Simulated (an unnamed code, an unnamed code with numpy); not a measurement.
## CaS (Oldhamite): gap against V/V0, fitted and tested on a withheld row

The database entry behind the starting cell differs from later determinations by our own check (0.1 to 0.3 % short, probably kX units), so it need not match the best structure at ambient conditions.

System: CaS (Oldhamite), 1 Ca and 1 S in the cell, space group Fm-3m. Cell as run: a = 4.021, b = 4.021, c = 4.021 Å, angles 60.0, 60.0, 60.0°, 2 atoms. From the study “CaS (Oldhamite): band edges against volume”.

Method: DFT PBE, scalar-relativistic, plane waves, PAW (unnamed code). Settings shared by all rows: cutoff 420 eV, 8×8×8 k-mesh, Gaussian occupations. A parabola through the 4 points from -2.3 to 5.0 GPa with the conduction minimum at X gives a gap of 2.38 eV and a slope of -38 meV/GPa at zero pressure. Semilocal functionals usually give gaps that are too small, and light masses that are too light along with them. Without spin–orbit coupling the valence top is threefold; the coupling would split off one band and change the heavy-hole masses.

Results; the value marked ? is withheld:

```csv
V/V0,gap (eV)
0.85,1.8834
0.9,2.0716
0.94,?
0.97,2.2791
1.03,2.4153
1.06,2.4715
```

Fit the rows given and predict the gap at V/V0 = 0.94.

**Law.** While the same band edges bound the gap, it moves smoothly with the deformation; a parabola in u = ln(V/0.97) holds the slope and its change. In symbols, E_g = c0 + c1 u + c2 u², with gap in eV.

**Fit.** Least squares on 5 rows gives c0 = 2.27935, c1 = 2.49744 and c2 = -3.7791.

```csv
V/V0,u,computed,fit,computed − fit
0.85,-0.13206,1.8834,1.88363,-0.00023
0.9,-0.074901,2.0716,2.07109,0.00051
0.97,0,2.2791,2.27935,-0.00025
1.03,0.060018,2.4153,2.41563,-0.00033
1.06,0.088728,2.4715,2.47119,0.00031
```

The slope at u = 0 is 2.5 eV per unit of ln V, the volume deformation potential of the gap.

**Prediction.** At V/V0 = 0.94, u = -0.031416, so the law predicts 2.19716 eV. The computed value is 2.1973 eV, 0.00014 above the prediction (under 0.1 % of it). The row lies between fitted rows, so this is an interpolation. The miss is smaller than the rms residual of the fit, 0.00034.

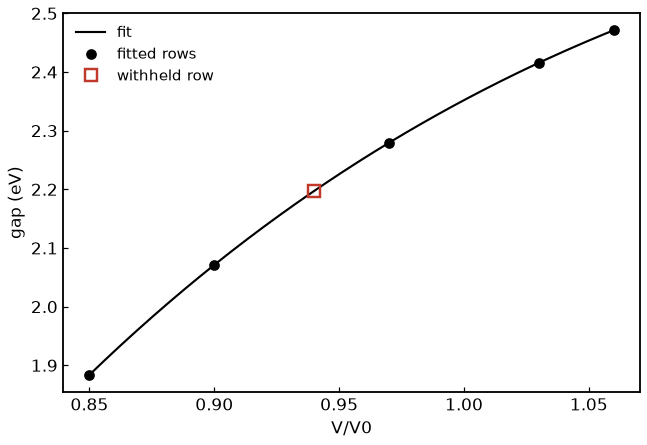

The rows, the fitted law and the withheld row.

Wall times in the study that this comes from, which may hold more runs than are used here (unnamed code, PBE, CaS, 2 atoms, cutoff 420 eV), all on 4 threads of Arm Neoverse V2, shared host:

| run | k-mesh | dense mesh | runs | wall time |
| --- | --- | --- | --- | --- |
| SCF | 6×6×6 | – | 1 | 0.27 s |
| SCF | 8×8×8 | – | 7 | 0.33 to 0.4 s each |
| SCF, dense-mesh levels and bands, from a saved state | 8×8×8 | 14×14×14 | 4 | 0.9 to 0.99 s each |
| SCF and states at listed k-points, from a saved state | 8×8×8 | – | 6 | 0.79 to 0.89 s each |
| SCF, dense-mesh levels and bands, from a saved state | 8×8×8 | 16×16×16 | 2 | 1 s each |

[Launcher and loader lines and one remark on files are left out of these logs.]

[Logs are printed without paths, hosts, clocks, repeated set-up lines and the standing remarks that a program may print on its own settings, such as how far it seeks lower states.]

[Hosts, paths, dates, database ids (printed as entryN), source tags and the programs' standing remarks are cut or masked in the printed files.]
